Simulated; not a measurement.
Molecular dynamics of CH$_{4}$ClFSeSi (part 1 of 2)

The run: molecular dynamics of CH$_{4}$ClFSeSi. Method and program: RKS r2SCAN/6-31G*.

The geometry comes from this level: PBE0-D4/def2-TZVP. Figures and captions count atoms from 1; the log counts them from 0 in places.

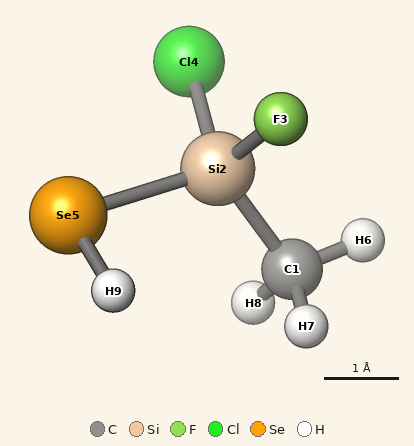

**Figure 1.** The input geometry (ball-and-stick view, seen at a tilt; atoms are numbered from 1 in the order of the input). Bond lengths as drawn: Cl–Si 2.04 Å, C–H 1.09 Å, C–Si 1.84 Å, F–Si 1.59 Å, H–Se 1.47 Å and Se–Si 2.26 Å.

Key numbers:

| quantity | value |
| --- | --- |
| outcome | finished |
| mean temperature over the second half | 275 K |
| trajectory | 30 steps, 30 fs |
| ensemble | nvt_langevin |
| temperature in the input | 500 K |
| time step | 1 fs |
| potential energy (last step) | −89560.3008 eV |
| SCF solution under orbital rotations (last step) | stable |
| largest force (length of the vector) (last step) | 1.605 eV/Å |
| dipole moment (last step) | 2.97 D |
| hardware | 4 threads of Arm Neoverse N1, 15 GiB of memory available, shared host |
| wall time | 2.4 min (CPU time 9 min) |
| peak memory | 0.2 GiB |

Remarks:

So short a trajectory is not equilibrated. The logged temperature at the start can lie below the typed one, since it is counted over all degrees of freedom. The temperature stays far from the 500 K of the thermostat over the second half: the run isn't equilibrated.

Input:
```yaml
crystal:
  periodic: [false, false, false]
  atoms:
    - {symbol: C, position_ang: [-0.739895, -0.943351, -0.105735]}
    - {symbol: Si, position_ang: [0.681887, 0.222143, -0.246401]}
    - {symbol: F, position_ang: [1.892317, -0.374341, 0.600073]}
    - {symbol: Cl, position_ang: [1.311067, 0.381951, -2.183388]}
    - {symbol: Se, position_ang: [0.241420, 2.338967, 0.411885]}
    - {symbol: H, position_ang: [-0.440032, -1.938815, -0.441940]}
    - {symbol: H, position_ang: [-1.072963, -1.012338, 0.932515]}
    - {symbol: H, position_ang: [-1.574743, -0.598540, -0.717619]}
    - {symbol: H, position_ang: [-0.210560, 1.878024, 1.733510]}
basis:
  gaussian: {orbitals: "6-31G*"}
hamiltonian: {xc: {name: r2SCAN}}
md: {timestep: 1 fs, n_steps: 30, ensemble: nvt_langevin, temperature: 500, initial_velocities: maxwell_boltzmann, friction: 0.01, seed: 646}
```

Command:
```bash
dft run in.yaml --threads 4 --pin off --events-out ev --progress --plain --max-ram 10444MiB
```

Output:
```
Functional definition: r2SCAN
  name "r2SCAN"
  cite "Furness, Kaplan, Ning, Perdew & Sun, J. Phys. Chem. Lett. 11, 8208 (2020) doi:10.1021/acs.jpclett.0c02405"
  cite "Furness, Kaplan, Ning, Perdew & Sun, J. Phys. Chem. Lett. 11, 9248 (2020) doi:10.1021/acs.jpclett.0c03077"
  parent r2scan
  parameter k0 = 0.174
  parameter k1 = 0.065
  parameter a1 = 4.9479
  exchange = r2scan_x(k0 = k0, k1 = k1, a1 = a1)
  correlation = r2scan_c
1272 factors; their error is unknown
mean field evaluation 1: about -89555.4413 eV, gradient 5.0e1 eV
mean field evaluation 2: about -89551.1369 eV, gradient 6.6e1 eV
mean field evaluation 4: about -89560.7169 eV, gradient 3.1e0 eV
mean field evaluation 8: about -89560.7338 eV, gradient 6.6e-2 eV
mean field evaluation 16: about -89560.6375 eV, gradient 1.5e-4 eV
mean field -89560.63751944 eV, -3291.2927224589 hartree, gradient 1.6e-5 eV, S^2 0.000000; 0 other end points of the search recorded, 0 dependent functions left out
the calculation of the forces begins
reference -89560.63752894 eV, -3291.2927228082 hartree; 42, 42 occupied and 69, 69 virtual orbitals, 1272 factors
md step     0: t =     0.00 fs  T =   444.4 K  F+E_penalty+E_count = -89560.63751944 eV  E_kin = 0.517040 eV  (29 SCF iters)
these checks for a lower state are left out or cut short: starts, cluster_reference, orbital_swaps, neighbouring_geometries, increment
1272 factors; their error is unknown
mean field -89560.60444436 eV, -3291.2915069723 hartree, gradient 1.8e-5 eV, S^2 0.000000; 0 other end points of the search recorded, 0 dependent functions left out
the calculation of the forces begins
reference -89560.60445386 eV, -3291.2915073214 hartree; 42, 42 occupied and 69, 69 virtual orbitals, 1272 factors
md step     1: t =     1.00 fs  T =   439.2 K  F+E_penalty+E_count = -89560.60444436 eV  E_kin = 0.510973 eV  (29 SCF iters)
[... from here on the SCF iterations and repeated set-up lines of each step are left out, up to the last step ...]
md step     2: t =     2.00 fs  T =   389.7 K  F+E_penalty+E_count = -89560.53822523 eV  E_kin = 0.453375 eV  (30 SCF iters)
md step     3: t =     3.00 fs  T =   347.2 K  F+E_penalty+E_count = -89560.49508548 eV  E_kin = 0.403892 eV  (30 SCF iters)
md step     4: t =     4.00 fs  T =   347.3 K  F+E_penalty+E_count = -89560.48527555 eV  E_kin = 0.404007 eV  (29 SCF iters)
md step     5: t =     5.00 fs  T =   359.0 K  F+E_penalty+E_count = -89560.48717826 eV  E_kin = 0.417593 eV  (30 SCF iters)
md step     6: t =     6.00 fs  T =   365.1 K  F+E_penalty+E_count = -89560.47594000 eV  E_kin = 0.424703 eV  (29 SCF iters)
md step     7: t =     7.00 fs  T =   375.7 K  F+E_penalty+E_count = -89560.45194460 eV  E_kin = 0.437052 eV  (29 SCF iters)
md step     8: t =     8.00 fs  T =   370.2 K  F+E_penalty+E_count = -89560.43132844 eV  E_kin = 0.430715 eV  (29 SCF iters)
md step     9: t =     9.00 fs  T =   356.6 K  F+E_penalty+E_count = -89560.43658126 eV  E_kin = 0.414791 eV  (30 SCF iters)
md step    10: t =    10.00 fs  T =   357.8 K  F+E_penalty+E_count = -89560.45997530 eV  E_kin = 0.416197 eV  (29 SCF iters)
md step    11: t =    11.00 fs  T =   376.0 K  F+E_penalty+E_count = -89560.46203349 eV  E_kin = 0.437413 eV  (29 SCF iters)
md step    12: t =    12.00 fs  T =   335.1 K  F+E_penalty+E_count = -89560.43847914 eV  E_kin = 0.389855 eV  (29 SCF iters)
md step    13: t =    13.00 fs  T =   324.6 K  F+E_penalty+E_count = -89560.42067349 eV  E_kin = 0.377602 eV  (29 SCF iters)
md step    14: t =    14.00 fs  T =   320.1 K  F+E_penalty+E_count = -89560.42408094 eV  E_kin = 0.372379 eV  (30 SCF iters)
md step    15: t =    15.00 fs  T =   307.2 K  F+E_penalty+E_count = -89560.43095773 eV  E_kin = 0.357367 eV  (30 SCF iters)
md step    16: t =    16.00 fs  T =   332.6 K  F+E_penalty+E_count = -89560.42619380 eV  E_kin = 0.386967 eV  (30 SCF iters)
md step    17: t =    17.00 fs  T =   308.4 K  F+E_penalty+E_count = -89560.40959918 eV  E_kin = 0.358720 eV  (29 SCF iters)
md step    18: t =    18.00 fs  T =   338.4 K  F+E_penalty+E_count = -89560.39768036 eV  E_kin = 0.393633 eV  (31 SCF iters)
md step    19: t =    19.00 fs  T =   310.5 K  F+E_penalty+E_count = -89560.39303966 eV  E_kin = 0.361240 eV  (48 SCF iters)
md step    20: t =    20.00 fs  T =   318.0 K  F+E_penalty+E_count = -89560.39705583 eV  E_kin = 0.369996 eV  (29 SCF iters)
md step    21: t =    21.00 fs  T =   298.6 K  F+E_penalty+E_count = -89560.40033637 eV  E_kin = 0.347343 eV  (29 SCF iters)
md step    22: t =    22.00 fs  T =   283.6 K  F+E_penalty+E_count = -89560.38021040 eV  E_kin = 0.329939 eV  (29 SCF iters)
md step    23: t =    23.00 fs  T =   280.7 K  F+E_penalty+E_count = -89560.33964369 eV  E_kin = 0.326573 eV  (29 SCF iters)
md step    24: t =    24.00 fs  T =   254.1 K  F+E_penalty+E_count = -89560.32191298 eV  E_kin = 0.295637 eV  (31 SCF iters)
md step    25: t =    25.00 fs  T =   237.6 K  F+E_penalty+E_count = -89560.33394605 eV  E_kin = 0.276416 eV  (31 SCF iters)
md step    26: t =    26.00 fs  T =   240.8 K  F+E_penalty+E_count = -89560.34388027 eV  E_kin = 0.280166 eV  (30 SCF iters)
md step    27: t =    27.00 fs  T =   244.4 K  F+E_penalty+E_count = -89560.33120263 eV  E_kin = 0.284348 eV  (30 SCF iters)
md step    28: t =    28.00 fs  T =   211.5 K  F+E_penalty+E_count = -89560.30765629 eV  E_kin = 0.245999 eV  (30 SCF iters)
md step    29: t =    29.00 fs  T =   204.0 K  F+E_penalty+E_count = -89560.29170822 eV  E_kin = 0.237315 eV  (31 SCF iters)
these checks for a lower state are left out or cut short: starts, cluster_reference, orbital_swaps, neighbouring_geometries, increment
1272 factors; their error is unknown
mean field -89560.30078265 eV, -3291.2803476100 hartree, gradient 1.8e-5 eV, S^2 0.000000; 0 other end points of the search recorded, 0 dependent functions left out
the calculation of the forces begins
reference -89560.30079212 eV, -3291.2803479581 hartree; 42, 42 occupied and 69, 69 virtual orbitals, 1272 factors
1272 factors; their error is unknown
mean field evaluation 256: about -89560.3008 eV, gradient 7.3e-5 eV
mean field -89560.30078265 eV, -3291.2803476100 hartree, gradient 1.8e-5 eV, S^2 0.000000; 1 other end points of the search recorded, 0 dependent functions left out
the calculation of the forces begins
reference -89560.30079212 eV, -3291.2803479581 hartree; 42, 42 occupied and 69, 69 virtual orbitals, 1272 factors
md step    30: t =    30.00 fs  T =   225.6 K  F+E_penalty+E_count = -89560.30078265 eV  E_kin = 0.262492 eV  (48 SCF iters)
```

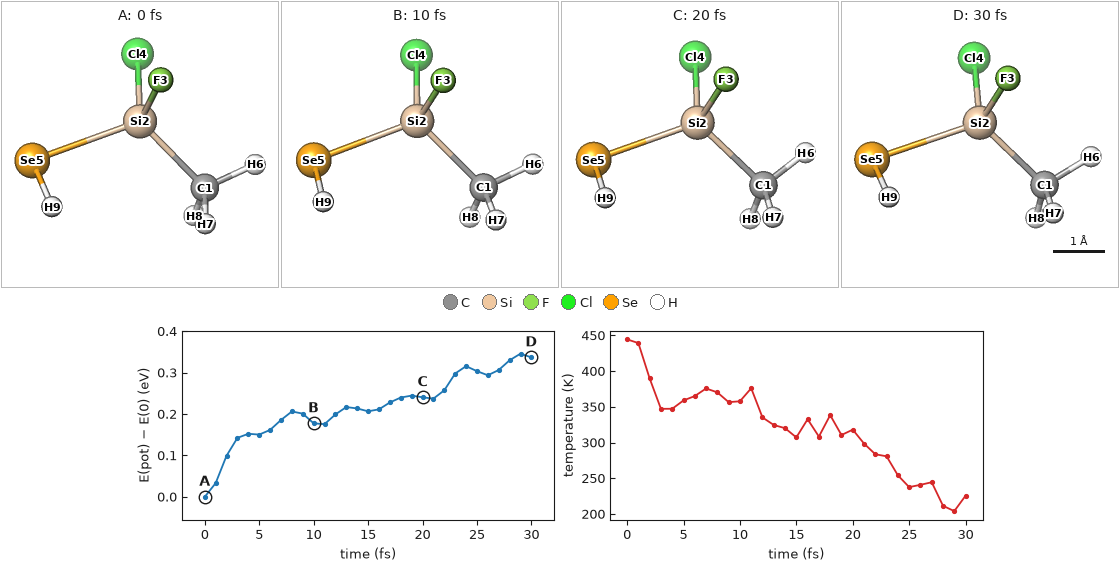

**Figure 2.** Frames of the molecular dynamics (ball-and-stick, seen at a tilt) above the curves, on which the letters mark them. The trajectory kept here has 31 frames over 30 fs. The temperature starts at 444 K, ranges from 204 to 444 K and averages 275 K over the second half. The potential energy ends 0.337 eV above its first value. After an unweighted best fit of the last frame on the first, the root-mean-square displacement is 0.13 Å.

```
Total energy: -89560.30079212 eV, -3291.2803479581 hartree
Atom 0 at    -0.627101    -0.998345    -0.145218 Å, force    -0.732639     0.212794    -0.477656 eV/Å
Atom 1 at     0.720625     0.220107    -0.123033 Å, force     1.112513    -0.038933    -1.021430 eV/Å
Atom 2 at     1.982897    -0.445407     0.698004 Å, force    -0.991349     0.691939    -0.376416 eV/Å
Atom 3 at     1.289719     0.448095    -2.105681 Å, force     0.268202    -0.090072    -0.047855 eV/Å
Atom 4 at     0.151371     2.335763     0.331424 Å, force     0.007309    -0.244140     1.586445 eV/Å
Atom 5 at    -0.177545    -1.909671    -0.489121 Å, force     0.211575    -0.752943    -0.775029 eV/Å
Atom 6 at    -0.808517    -1.232849     0.877944 Å, force    -0.955013    -0.103684     1.169663 eV/Å
Atom 7 at    -1.557706    -0.746197    -0.737417 Å, force     1.070861    -0.194270     0.796620 eV/Å
Atom 8 at    -0.061357     1.908715     1.791987 Å, force     0.008542     0.519309    -0.854341 eV/Å
Dipole moment:    -0.448403    -0.194279     0.378454 e Å
```

Trajectory as extended XYZ (Å, eV, eV/Å), 31 frames, from step=0 to step=30:
```
9
Properties=species:S:1:pos:R:3:forces:R:3 step=0 time_fs=0.0 energy=-89560.63752 temperature=444.4
C    -0.7399   -0.9434   -0.1057   -0.0095   0.0380  -0.0360
Si    0.6819    0.2221   -0.2464   -0.3040   0.2743  -0.0953
F     1.8923   -0.3743    0.6001    0.4978  -0.2624   0.3522
Cl    1.3111    0.3820   -2.1834    0.0696  -0.0014  -0.2997
Se    0.2414    2.3390    0.4119    0.0067   0.1779  -0.1231
H    -0.4400   -1.9388   -0.4419    0.0054  -0.1381  -0.0333
H    -1.0730   -1.0123    0.9325   -0.0664  -0.0410   0.1216
H    -1.5747   -0.5985   -0.7176   -0.1380  -0.0020  -0.0643
H    -0.2106    1.8780    1.7335   -0.0616  -0.0453   0.1780
9
Properties=species:S:1:pos:R:3:forces:R:3 step=1 time_fs=1.0 energy=-89560.60444 temperature=439.2
C    -0.7376   -0.9425   -0.1066    0.2239  -0.5132   1.2488
Si    0.6901    0.2276   -0.2439   -0.7197   0.1250  -0.1146
F     1.8885   -0.3738    0.5993    0.7831  -0.3609   0.5269
Cl    1.3124    0.3827   -2.1790    0.0972   0.0207  -0.3723
Se    0.2386    2.3367    0.4079   -0.1021   0.2074   0.2142
H    -0.4448   -1.9505   -0.4428   -0.0625   0.1840  -0.0359
H    -1.0848   -1.0449    0.9625    0.3271   0.1693  -0.8776
H    -1.5658   -0.5888   -0.6925   -0.6020   0.1398  -0.4240
H    -0.2059    1.8931    1.7567    0.0549   0.0279  -0.1656
9
Properties=species:S:1:pos:R:3:forces:R:3 step=2 time_fs=2.0 energy=-89560.53822 temperature=389.7
C    -0.7342   -0.9430   -0.1069    0.2559  -0.8149   1.9867
Si    0.6976    0.2332   -0.2409   -1.0708  -0.0412  -0.1437
F     1.8862   -0.3731    0.5989    1.0266  -0.4425   0.6783
Cl    1.3132    0.3830   -2.1747    0.1225   0.0436  -0.4373
Se    0.2357    2.3341    0.4037   -0.1876   0.2750   0.4933
H    -0.4492   -1.9597   -0.4400   -0.0920   0.3696  -0.0997
H    -1.0914   -1.0769    0.9841    0.5743   0.3784  -1.4701
H    -1.5637   -0.5765   -0.6725   -0.7712   0.1601  -0.5631
H    -0.1990    1.9094    1.7776    0.1424   0.0720  -0.4445
9
Properties=species:S:1:pos:R:3:forces:R:3 step=3 time_fs=3.0 energy=-89560.49509 temperature=347.2
C    -0.7298   -0.9445   -0.1060    0.0455  -0.7354   2.1313
Si    0.7044    0.2388   -0.2371   -1.3495  -0.2170  -0.1860
F     1.8854   -0.3731    0.5992    1.2188  -0.5011   0.7991
Cl    1.3135    0.3835   -2.1703    0.1447   0.0652  -0.4900
Se    0.2327    2.3315    0.3995   -0.2475   0.3691   0.7068
H    -0.4526   -1.9627   -0.4346   -0.0710   0.3553  -0.2411
H    -1.0889   -1.1059    0.9902    0.6496   0.5426  -1.6033
H    -1.5688   -0.5613   -0.6579   -0.5906   0.0291  -0.4682
H    -0.1903    1.9255    1.7948    0.1999   0.0922  -0.6488
9
Properties=species:S:1:pos:R:3:forces:R:3 step=4 time_fs=4.0 energy=-89560.48528 temperature=347.3
C    -0.7248   -0.9464   -0.1026   -0.2694  -0.4097   1.7938
Si    0.7095    0.2452   -0.2329   -1.5230  -0.4330  -0.2229
F     1.8851   -0.3739    0.6004    1.3394  -0.5217   0.8716
Cl    1.3133    0.3847   -2.1662    0.1583   0.0846  -0.5210
Se    0.2299    2.3291    0.3955   -0.2891   0.4965   0.8601
H    -0.4577   -1.9604   -0.4322    0.0047   0.2097  -0.4109
H    -1.0791   -1.1325    0.9804    0.5793   0.6459  -1.3362
H    -1.5766   -0.5469   -0.6485   -0.2329  -0.1653  -0.2514
H    -0.1816    1.9412    1.8073    0.2328   0.0932  -0.7831
9
Properties=species:S:1:pos:R:3:forces:R:3 step=5 time_fs=5.0 energy=-89560.48718 temperature=359.0
C    -0.7202   -0.9475   -0.0971   -0.4741  -0.0977   1.0672
Si    0.7132    0.2521   -0.2275   -1.6158  -0.6768  -0.2812
F     1.8850   -0.3749    0.6026    1.4086  -0.5172   0.9113
Cl    1.3130    0.3864   -2.1627    0.1587   0.0999  -0.5160
Se    0.2270    2.3267    0.3916   -0.3115   0.6629   0.9418
H    -0.4631   -1.9571   -0.4351    0.0870   0.1196  -0.5344
H    -1.0657   -1.1556    0.9591    0.3872   0.6675  -0.7275
H    -1.5839   -0.5368   -0.6435    0.1191  -0.3314  -0.0245
H    -0.1728    1.9575    1.8147    0.2407   0.0733  -0.8368
9
Properties=species:S:1:pos:R:3:forces:R:3 step=6 time_fs=6.0 energy=-89560.47594 temperature=365.1
C    -0.7158   -0.9471   -0.0910   -0.5429   0.1441   0.0911
Si    0.7163    0.2585   -0.2213   -1.6623  -0.8984  -0.3675
F     1.8856   -0.3760    0.6050    1.4547  -0.5071   0.9404
Cl    1.3130    0.3888   -2.1593    0.1502   0.1103  -0.4880
Se    0.2241    2.3241    0.3881   -0.3116   0.8464   0.9542
H    -0.4682   -1.9522   -0.4456    0.1664   0.0980  -0.5998
H    -1.0493   -1.1774    0.9336    0.1107   0.6081   0.0896
H    -1.5895   -0.5310   -0.6425    0.4108  -0.4401   0.1948
H    -0.1596    1.9739    1.8182    0.2242   0.0388  -0.8148
9
Properties=species:S:1:pos:R:3:forces:R:3 step=7 time_fs=7.0 energy=-89560.45194 temperature=375.7
C    -0.7111   -0.9462   -0.0853   -0.4327   0.2917  -0.9651
Si    0.7186    0.2645   -0.2150   -1.6251  -1.1170  -0.4267
F     1.8876   -0.3777    0.6078    1.4386  -0.4680   0.9305
Cl    1.3132    0.3912   -2.1559    0.1375   0.1186  -0.4543
Se    0.2212    2.3218    0.3849   -0.2869   1.0446   0.8723
H    -0.4706   -1.9443   -0.4675    0.2328   0.1403  -0.5834
H    -1.0295   -1.1997    0.9099   -0.1987   0.4623   0.9585
H    -1.5897   -0.5299   -0.6434    0.5520  -0.4576   0.3650
H    -0.1442    1.9914    1.8165    0.1826  -0.0147  -0.6968
9
Properties=species:S:1:pos:R:3:forces:R:3 step=8 time_fs=8.0 energy=-89560.43133 temperature=370.2
C    -0.7063   -0.9450   -0.0799   -0.1657   0.4032  -1.7834
Si    0.7204    0.2702   -0.2088   -1.5278  -1.3219  -0.4411
F     1.8910   -0.3797    0.6106    1.3657  -0.4022   0.8836
Cl    1.3135    0.3940   -2.1523    0.1249   0.1241  -0.4245
Se    0.2177    2.3201    0.3819   -0.2376   1.2504   0.6852
H    -0.4653   -1.9303   -0.4950    0.2817   0.1358  -0.5126
H    -1.0114   -1.2173    0.8933   -0.4422   0.2607   1.6550
H    -1.5829   -0.5352   -0.6422    0.4820  -0.3646   0.4123
H    -0.1293    2.0097    1.8089    0.1190  -0.0855  -0.4744
```
